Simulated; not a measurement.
# Single-point calculation of Cs2LiPdF6

- system: Cs2LiPdF6 (10 atoms in the cell)
- method: DFT PBE, scalar-relativistic, plane waves, PAW, spin-polarised

The structure derives from a Materials Project entry. Figures and captions count atoms from 1; the log counts them from 0 in places.

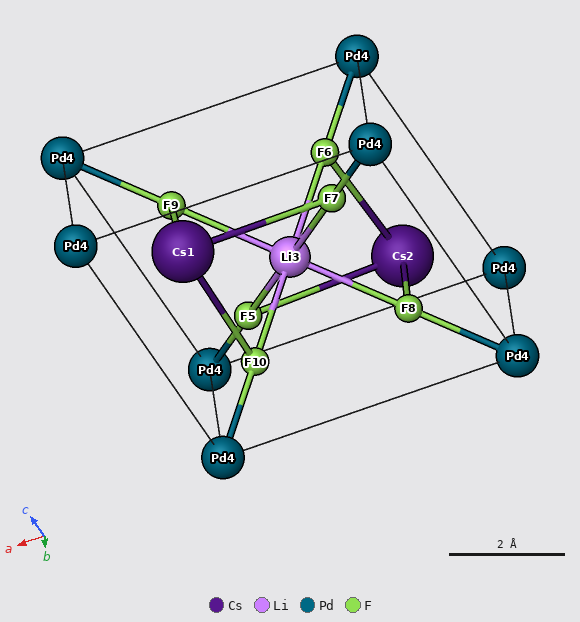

**Figure 1.** The structure (ball-and-stick view of the cell of the calculation, seen at an oblique angle; atoms are numbered from 1 in the order of the input). An atom can appear more than once, as a periodic image.

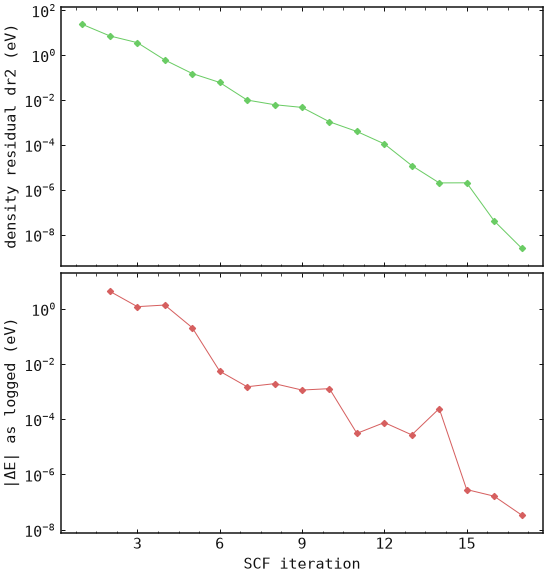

**Figure 2.** Convergence of the self-consistent field: density residual dr2 and size of the energy change against the SCF iteration. The residual falls almost steadily, with no more than small rises.

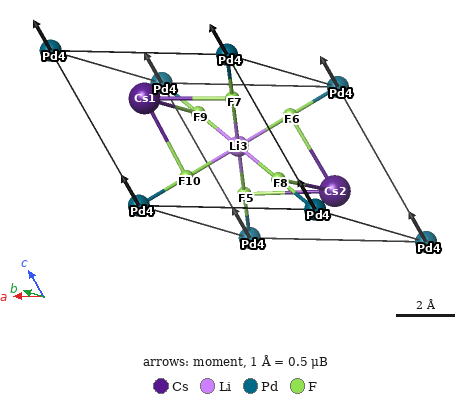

**Figure 3.** Magnetic moments of the sites as black arrows (ball-and-stick view of the cell of the calculation, seen at an oblique angle; atoms are numbered from 1 in the order of the input); small moments hardly show. The run is collinear, so the axis drawn is arbitrary. Site moments: Pd4 (0.62 μB). They are counted near the atoms and needn't add up to the moment of the cell.

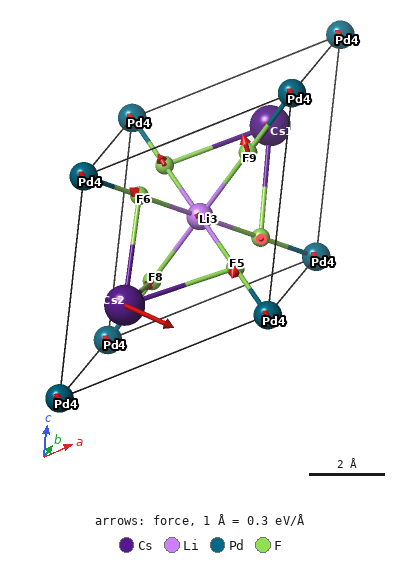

**Figure 4.** Forces on the atoms as red arrows (ball-and-stick view of the cell of the calculation, seen slightly off an axis; atoms are numbered from 1 in the order of the input). The largest act on Cs2 (0.44 eV/Å); F9 (0.16 eV/Å). The geometry is not a stationary point of this energy.

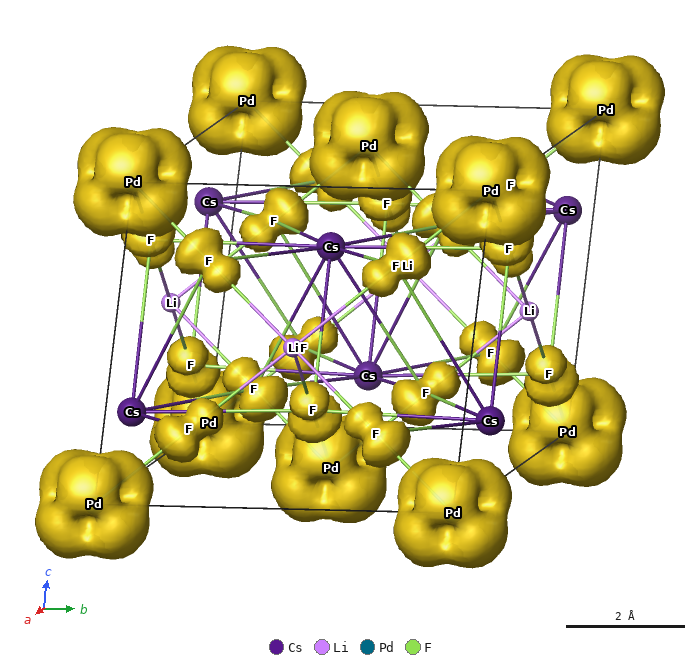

**Figure 5.** Isosurfaces of the spin density at +0.03 (yellow) and −0.03 e/Å³ (cyan), seen slightly off an axis. Sticks mark near contacts. The outline is the cell set on symmetry axes. The cell of the calculation (10 atoms) carries 1.0 μB net. Only one sign reaches the isovalue. The fields are those of the smooth PAW valence density.

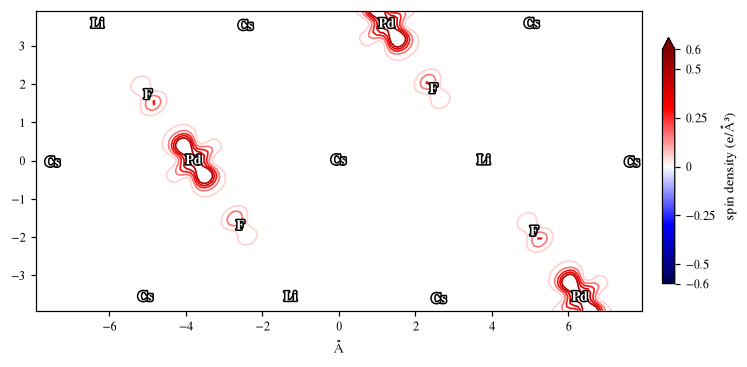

**Figure 6.** Magnetisation density (up minus down) on the (111) plane of the conventional cell. The cell of the calculation (10 atoms) carries 1.0 μB net.

The input and output of the run follow.

Input file:
```yaml
crystal:
  lattice:
    - [0.0, 4.370866, 4.370866]
    - [4.370866, 0.0, 4.370866]
    - [4.370866, 4.370866, 0.0]
  atoms:
    - { symbol: Cs, position: [0.75, 0.75, 0.75] }
    - { symbol: Cs, position: [0.2221824718, 0.2550857166, 0.2691017914] }
    - { symbol: Li, position: [0.5, 0.5, 0.5], spin: 0.01 }
    - { symbol: Pd, position: [0.0, 0.0, 0.0], spin: 0.62 }
    - { symbol: F, position: [0.760581, 0.239419, 0.239419], spin: 0.05 }
    - { symbol: F, position: [0.239419, 0.239419, 0.760581], spin: 0.05 }
    - { symbol: F, position: [0.239419, 0.760581, 0.760581], spin: 0.05 }
    - { symbol: F, position: [0.239419, 0.760581, 0.239419], spin: 0.05 }
    - { symbol: F, position: [0.760581, 0.239419, 0.760581], spin: 0.05 }
    - { symbol: F, position: [0.760581, 0.760581, 0.239419], spin: 0.05 }
magnetization:
  spin_polarized: true
basis:
  ecutwfc: 500
  fft_grid_basis: typed
kpoints:
  mp_grid: { grid: [6, 6, 6] }
hamiltonian:
  xc: pbe
  pseudopotentials: { kind: paw }
scf:
  occupations: { method: gaussian, width: 0.05 }
output:
  forces: true
  stress: true
  eigenvalues: true
  bader: true
  write_density: true
  volumetric_format: npy
  populations: true
```

Command:
```bash
dft run input.yaml --threads 2 --pin off --max-ram 4096MiB --backend cpu --events-out ev --progress --plain --runs-dir out
```

Output:
```
Engine: dft, aarch64-unknown-linux-gnu
Pseudopotentials: kind: paw
Pseudopotential: Cs, paw, valence charge 9, recommended cutoff 420 eV (normal), Cs.paw
Pseudopotential: Li, paw, valence charge 3, recommended cutoff 420 eV (normal), Li.paw
Pseudopotential: Pd, paw, valence charge 18, recommended cutoff 420 eV (normal), Pd.paw
Pseudopotential: F, paw, valence charge 7, recommended cutoff 420 eV (normal), F.paw
Functional definition: PBE
  parameter kappa = 0.804
  parameter beta = 0.06672455060314922
  exchange = pbe_x(kappa = kappa, mu = beta*pi^2/3)
  correlation = pbe_c(beta = beta)
Crystal: 10 atoms, lattice volume = 167.006 Å³
Basis set: ecut = 500 eV, 4279 PW (Γ), exchange–correlation on 96×96×96 points (8 copies of the dense FFT grid, shifted against one another)
Bands: 51, of which v1, the nominal top of the filled ones, is band 41 counted from 1 (40 counted from 0)
Symmetry: 1 space group operations
Space group: P1 (ITA 1), of the structure as read, at distance tolerance 5.5e-5 Å
Magnetic group: BNS 1.1 (UNI 1), of the structure as read, at distance tolerance 5.5e-5 Å
k-points: 112 of 216 (time reversal used)
Non-local potential: Cs, projectors of the file, l = 0: 3, l = 1: 2, l = 2: 2, l = 3: 2
Non-local potential: Li, projectors of the file, l = 0: 3, l = 1: 2, l = 2: 1
Non-local potential: Pd, projectors of the file, l = 0: 2, l = 1: 2, l = 2: 2, l = 3: 1
Non-local potential: F, projectors of the file, l = 0: 2, l = 1: 2, l = 2: 1
PAW form: soft (Blöchl's): semilocal exchange-correlation on the pseudo side does not see the compensation charge
PAW one-centre angular grid: Cs, 194 points (default); XC on 64 Gauss nodes
PAW one-centre angular grid: Li, 110 points (default); XC on 64 Gauss nodes
PAW one-centre angular grid: Pd, 590 points (default); XC on 64 Gauss nodes
PAW one-centre angular grid: F, 110 points (default); XC on 64 Gauss nodes
Initial density: superposition of atomic densities (chi_scale 0.1, normalization cell, long waves kept (reshape's long-wave potential 0.00 eV rms))
Starting moments: Σ|m| = 0.93 μB on 8 of 10 sites
Initial wavefunctions: pseudopotential atomic-orbital guess
Functional: x = pbe(κ = 0.804, μ = 0.2195149727645171), c = pbe(β = 0.06672455060314922)
SCF iter   1: F=—  HF=-23381.716519 eV  |F-HF|=—  |Δ(HF+E_count)|=         —  Δρ=6.77e-2 (↑6.36e-2 ↓6.77e-2)  dr2=2.31e1  dr2_m=7.19e-2  M=0.639 μB ∫|m|=0.663 μB  β_m=0.30  ethr=3.10e-3  ⟨swp⟩=7.0  Hψ=47659  notcnv=0  defer=183
preconditioner: auto → Kerker (q_TF=auto, 2.418 Å⁻¹)  [metal: Δε(μ)=0.004 eV  Ē_g=12.353 eV  σ=0.050 eV  W_gap=0.04  n_scr=50 (ndim 8)  ℏωp=23.5 eV  f_vac=0.000  D(μ)=4.50/eV (n_scr^D=26)]
spin=Collinear: Kerker preconditioning applied to the charge; magnetization (m = ρ↑ − ρ↓) channel mixes plain (no charge-response kernel on spin).
SCF iter   2: F=—  HF=-23377.458573 eV  |F-HF|=—  |Δ(HF+E_count)|=    4.26e0  Δρ=3.43e-2 (↑2.39e-2 ↓3.43e-2)  dr2=7.08e0  dr2_m=9.45e-2  M=0.989 μB ∫|m|=1.008 μB  β_m=1.00  ethr=3.10e-3  ⟨swp⟩=3.2  Hψ=23570  notcnv=0  defer=701
SCF iter   3: F=—  HF=-23376.265089 eV  |F-HF|=—  |Δ(HF+E_count)|=    1.19e0  Δρ=1.76e-2 (↑1.60e-2 ↓1.76e-2)  dr2=3.56e0  dr2_m=3.42e-3  M=1.000 μB ∫|m|=1.035 μB  β_m=0.30  ethr=3.10e-3  ⟨swp⟩=3.7  Hψ=21309  notcnv=0  defer=676
SCF iter   4: F=—  HF=-23374.903247 eV  |F-HF|=—  |Δ(HF+E_count)|=    1.36e0  Δρ=9.71e-3 (↑9.71e-3 ↓8.18e-3)  dr2=6.03e-1  dr2_m=2.96e-3  M=1.000 μB ∫|m|=1.036 μB  β_m=0.30  ethr=3.10e-3  ⟨swp⟩=4.9  Hψ=22563  notcnv=0  defer=673
SCF iter   5: F=—  HF=-23374.697322 eV  |F-HF|=—  |Δ(HF+E_count)|=   2.06e-1  Δρ=6.46e-3 (↑6.46e-3 ↓5.27e-3)  dr2=1.50e-1  dr2_m=1.68e-3  M=1.000 μB ∫|m|=1.037 μB  β_m=0.30  ethr=7.44e-4  ⟨swp⟩=3.1  Hψ=22631  notcnv=0  defer=764
SCF iter   6: F=—  HF=-23374.702812 eV  |F-HF|=—  |Δ(HF+E_count)|=   5.49e-3  Δρ=3.88e-3 (↑3.88e-3 ↓3.29e-3)  dr2=6.01e-2  dr2_m=8.73e-4  M=1.000 μB ∫|m|=1.038 μB  β_m=0.30  ethr=1.85e-4  ⟨swp⟩=2.6  Hψ=12691  notcnv=0  defer=764
SCF iter   7: F=—  HF=-23374.704313 eV  |F-HF|=—  |Δ(HF+E_count)|=   1.50e-3  Δρ=1.75e-3 (↑1.30e-3 ↓1.75e-3)  dr2=9.87e-3  dr2_m=4.43e-4  M=1.000 μB ∫|m|=1.038 μB  β_m=0.30  ethr=7.42e-5  ⟨swp⟩=2.8  Hψ=17281  notcnv=0  defer=764
SCF iter   8: F=—  HF=-23374.706250 eV  |F-HF|=—  |Δ(HF+E_count)|=   1.94e-3  Δρ=1.40e-3 (↑9.98e-4 ↓1.40e-3)  dr2=6.13e-3  dr2_m=2.39e-4  M=1.000 μB ∫|m|=1.039 μB  β_m=0.30  ethr=1.22e-5  ⟨swp⟩=1.0  Hψ=13180  notcnv=0  defer=764
Mixer restart at iter 8: flushing history
spin-set hold released at iteration 8 (site moments contracting): the magnetisation degrees of freedom join the quasi-Newton model from the next iteration; the mixer history was flushed
SCF iter   9: F=—  HF=-23374.707388 eV  |F-HF|=—  |Δ(HF+E_count)|=   1.14e-3  Δρ=1.06e-3 (↑7.57e-4 ↓1.06e-3)  dr2=4.64e-3  dr2_m=1.31e-4  M=1.000 μB ∫|m|=1.040 μB  β_m=0.65  ethr=7.57e-6  ⟨swp⟩=1.0  Hψ=10638  notcnv=0  defer=764
SCF iter  10: F=—  HF=-23374.708666 eV  |F-HF|=—  |Δ(HF+E_count)|=   1.28e-3  Δρ=2.43e-4 (↑2.43e-4 ↓2.41e-4)  dr2=1.06e-3  dr2_m=1.23e-6  M=1.000 μB ∫|m|=1.042 μB  β_m=0.82  ethr=5.72e-6  ⟨swp⟩=2.1  Hψ=18002  notcnv=0  defer=764
SCF iter  11: F=—  HF=-23374.708635 eV  |F-HF|=—  |Δ(HF+E_count)|=   3.08e-5  Δρ=2.09e-4 (↑1.69e-4 ↓2.09e-4)  dr2=3.93e-4  dr2_m=1.35e-6  M=1.000 μB ∫|m|=1.042 μB  β_m=0.83  ethr=1.30e-6  ⟨swp⟩=2.7  Hψ=19618  notcnv=0  defer=764
SCF iter  12: F=—  HF=-23374.708560 eV  |F-HF|=—  |Δ(HF+E_count)|=   7.58e-5  Δρ=1.39e-4 (↑1.23e-4 ↓1.39e-4)  dr2=1.10e-4  dr2_m=1.07e-6  M=1.000 μB ∫|m|=1.042 μB  β_m=0.73  ethr=4.85e-7  ⟨swp⟩=2.0  Hψ=18859  notcnv=0  defer=764
SCF iter  13: F=—  HF=-23374.708532 eV  |F-HF|=—  |Δ(HF+E_count)|=   2.72e-5  Δρ=3.33e-5 (↑3.33e-5 ↓3.33e-5)  dr2=1.19e-5  dr2_m=9.49e-8  M=1.000 μB ∫|m|=1.042 μB  β_m=0.87  ethr=1.36e-7  ⟨swp⟩=2.0  Hψ=15014  notcnv=0  defer=764
SCF iter  14: F=—  HF=-23374.708289 eV  |F-HF|=—  |Δ(HF+E_count)|=   2.43e-4  Δρ=2.72e-5 (↑2.72e-5 ↓1.27e-5)  dr2=2.01e-6  dr2_m=1.94e-7  M=1.000 μB ∫|m|=1.042 μB  β_m=0.89  ethr=1.46e-8  ⟨swp⟩=2.1  Hψ=17303  notcnv=0  defer=764
SCF iter  15: F=—  HF=-23374.708290 eV  |F-HF|=—  |Δ(HF+E_count)|=   2.85e-7  Δρ=4.58e-5 (↑4.58e-5 ↓1.06e-5)  dr2=2.03e-6  dr2_m=6.58e-7  M=1.000 μB ∫|m|=1.042 μB  β_m=0.89  ethr=2.48e-9  ⟨swp⟩=2.0  Hψ=18343  notcnv=0  defer=764
SCF iter  16: F=—  HF=-23374.708289 eV  |F-HF|=—  |Δ(HF+E_count)|=   1.64e-7  Δρ=4.44e-6 (↑4.44e-6 ↓2.41e-6)  dr2=4.11e-8  dr2_m=4.64e-9  M=1.000 μB ∫|m|=1.042 μB  β_m=0.94  ethr=1.23e-10  ⟨swp⟩=12.3  Hψ=59267  notcnv=0
SCF iter  17: F=-23374.708289 eV  HF=-23374.708289 eV  |F-HF|=1.35e-10  |Δ(HF+E_count)|=   3.42e-8  Δρ=6.83e-7 (↑6.81e-7 ↓6.83e-7)  dr2=2.51e-9  dr2_m=3.15e-11  M=1.000 μB ∫|m|=1.042 μB  ethr=5.07e-11  ⟨swp⟩=3.1  Hψ=30516  notcnv=0
SCF 1 converged in 17 iterations: F = -23374.708289 eV  dr2 = 2.51e-9
  greatest PAW one-centre occupation: 1.000 electrons in one spin orbital (limit 2), on the Li atom at site 2 (counted from 0), in its partial waves of l = 0
SCF converged after 17 iterations
Magnetization: 1.0000 μB (41.0000 up, 40.0000 down)
Absolute magnetization: 1.0420 μB (∫|ρ↑−ρ↓|, with the PAW one-centre terms)
Spin contamination: 0.0044 ħ² per cell (⟨S²⟩ above its minimum at these occupations)
Per-site moments (μB) at R_I (Å): [(0.0004640188414635619, 1.275471769078549), (0.0004903763357480168, 1.2162784059568355), (0.007657616891461255, 0.9396458223454498), (0.6194777935048005, 0.86333640265455), (0.04713789163391142, 0.86333640265455), (0.047622551609574966, 0.86333640265455), (0.04759842430314572, 0.8633364026545504), (0.04779744321597943, 0.86333640265455), (0.047440573167747975, 0.8633364026545504), (0.0471796793248466, 0.8633364026545504)]
Free energy (F): -23374.708289 eV
Harris-Foulkes:  -23374.708289 eV  (|F-HF|=1.35e-10)
Internal energy: -23374.699272 eV  (E = F + TS)
E sigma→0 (E₀):  -23374.703781 eV
Entropy (-TS):   -0.009018 eV (-0.902 meV/atom)
Fermi energy:    5.112319 eV
--- Per-component energies (eV) ---
  E_band       = -703.968809
  E_kinetic    = 2047.394134
  E_local      = -7916.118659  (includes V_loc(G=0)·N_el)
  E_nonlocal   = 687.272077
  E_hartree    = 3170.987822
  E_xc         = -1005.916885
  E_vxc        = -1090.549599  (∫ρ·V_xc dr)
  E_paw        = -15104.268036  (= ΣΔE_a)
  E_vpaw       = -773.948287  (= ΣTr[D̂ρ^β])
  E_aug_tail   = 0.005912  (compensation charges beyond the density's cutoff)
  E_ewald      = -5254.055636
  E_smearing   = -0.009018  (= −TS)
  E_closure    = 0.000000  (closes the sum)
  Σ components = -23374.708289   (vs F -23374.708289, Δ=0.00e0)
--- Forces (eV/Å), atoms counted from 1 ---
  atom   1  Cs     0.03963788    -0.01398281    -0.03718450
  atom   2  Cs    -0.31212824     0.10606222     0.29339092
  atom   3  Li     0.03298581    -0.01841923    -0.03137144
  atom   4  Pd     0.04227090     0.00243423    -0.03889802
  atom   5  F     -0.10080386    -0.05322194    -0.05531473
  atom   6  F      0.02930928     0.02352118    -0.11609147
  atom   7  F      0.11716013     0.02110514    -0.02669524
  atom   8  F      0.00673203    -0.10959115    -0.00186241
  atom   9  F      0.08663408     0.09803610    -0.08648903
  atom  10  F      0.05820968    -0.05595904     0.10050718
  max |Σ_I F_I| component: 1.53e-5 eV/Å
--- Stress (GPa, compression-positive) ---
       -0.055313       0.028917      -0.046449
        0.028917      -0.043876      -0.033896
       -0.046449      -0.033896      -0.053659
  P = ⅓ Tr σ = -0.0509 GPa (-0.509 kbar)
--- Band table (eV; the first three rows and the last of 224) ---
  k-point 0 ↑: bands = ["-80.4688", "-46.1447", "-46.1435", "-46.1402", "-39.7806", "-17.0909", "-16.7244", "-16.7185", "-16.7178", "-16.7110", "-16.7094", "-13.8713", "-13.8491", "-1.7619", "-1.7591", "-1.7358", "-1.1183", "-1.1161", "-1.1039", "-0.5025", "-0.5017", "-0.3691", "1.1072", "1.1079", "1.1206", "1.4119", "1.4325", "1.4463", "2.1598", "2.1620", "2.1637", "2.5926", "2.5957", "2.5974", "2.6165", "2.6175", "2.6282", "3.6943", "3.7013", "3.7162", "5.2660", "5.2667", "9.8843", "11.6837", "11.6864", "11.8287", "11.8353", "11.8410", "14.6346", "14.6789", "14.6868"]
  k-point 1 ↑: bands = ["-80.4688", "-46.1447", "-46.1435", "-46.1402", "-39.7806", "-17.0686", "-16.7398", "-16.7303", "-16.7300", "-16.6998", "-16.6996", "-13.8798", "-13.8578", "-1.6863", "-1.6694", "-1.5987", "-1.1271", "-1.1138", "-1.0305", "-0.5178", "-0.5133", "-0.3060", "1.0008", "1.1479", "1.1550", "1.2848", "1.3326", "1.3453", "2.1676", "2.1711", "2.1885", "2.4261", "2.5182", "2.5292", "2.5691", "2.6235", "2.6307", "3.6552", "3.6944", "3.7067", "5.2196", "5.2202", "10.1956", "11.8857", "11.9103", "12.0060", "12.0901", "12.0940", "14.5256", "14.6284", "14.6318"]
  k-point 2 ↑: bands = ["-80.4689", "-46.1447", "-46.1435", "-46.1402", "-39.7806", "-17.0134", "-16.7832", "-16.7436", "-16.7410", "-16.6897", "-16.6892", "-13.8961", "-13.8758", "-1.4994", "-1.4955", "-1.1929", "-1.1601", "-1.1521", "-0.8419", "-0.5636", "-0.5515", "-0.1550", "0.7372", "0.8873", "1.1502", "1.1751", "1.2409", "1.2419", "2.0436", "2.1453", "2.1648", "2.2539", "2.4599", "2.4646", "2.5000", "2.5831", "2.5865", "3.5841", "3.6807", "3.6900", "5.1307", "5.1317", "10.9272", "12.1727", "12.5038", "12.5233", "12.7031", "12.7256", "14.3495", "14.3551", "14.4285"]
  k-point 111 ↓: bands = ["-79.8576", "-45.5207", "-45.5198", "-45.5151", "-39.7684", "-16.8882", "-16.7232", "-16.6513", "-16.6497", "-16.5959", "-16.5929", "-13.9024", "-13.8834", "-1.3721", "-1.3132", "-1.2481", "-1.1718", "-0.8075", "-0.7724", "-0.1947", "-0.1855", "0.0458", "0.7078", "0.7364", "1.2398", "1.2795", "1.4141", "1.4203", "1.8944", "2.1426", "2.1772", "2.3461", "2.4825", "2.4926", "2.5157", "2.5812", "2.6122", "3.7743", "3.8738", "3.8848", "5.7735", "5.7754", "11.5354", "12.1547", "13.0162", "13.1129", "13.1775", "13.3030", "13.9046", "13.9186", "14.2001"]
--- Löwdin populations: 10 sites ---
  site symbol       q [e]    m [muB]
     0     Cs      8.1501     0.0005
     1     Cs      8.1494     0.0005
     2     Li      2.2423     0.0082
     3     Pd     16.2021     0.6430
     4      F      7.6336     0.0551
     5      F      7.6325     0.0556
     6      F      7.6325     0.0555
     7      F      7.6328     0.0558
     8      F      7.6339     0.0554
     9      F      7.6336     0.0552
  spilling = 0.005643 (of n_electrons = 81.000000)
--- Bader charges: 10 sites ---
  site symbol  charge [e]  shift [e]    m [muB]
     0     Cs      0.9091     0.0000     0.0004
     1     Cs      0.9084     0.0000     0.0004
     2     Li      0.9343     0.0003     0.0060
     3     Pd      1.4484     0.0026     0.6760
     4      F     -0.7004     0.0004     0.0525
     5      F     -0.6995     0.0004     0.0530
     6      F     -0.6995     0.0004     0.0530
     7      F     -0.6997     0.0004     0.0532
     8      F     -0.7007     0.0004     0.0528
     9      F     -0.7004     0.0004     0.0526
  estimated error of the sums over rays = 3.3e-4 e
```

Key numbers:

```csv
quantity,value
outcome,converged
space group (tolerance 0.01 Å),Cm (8)
electrons treated,81
free energy,−23374.7083 eV
Fermi energy,5.112 eV
gap on the k-point mesh,none (metallic)
net moment of the cell,1.00 μB
integrated absolute moment,1.04 μB
pressure,−0.05 GPa
largest force (length of the vector),0.441 eV/Å
hardware,"2 threads of Arm Neoverse N1, 98 GiB of memory available, shared host"
wall time,7.1 min (CPU time 14 min)
peak memory,1.7 GiB
```
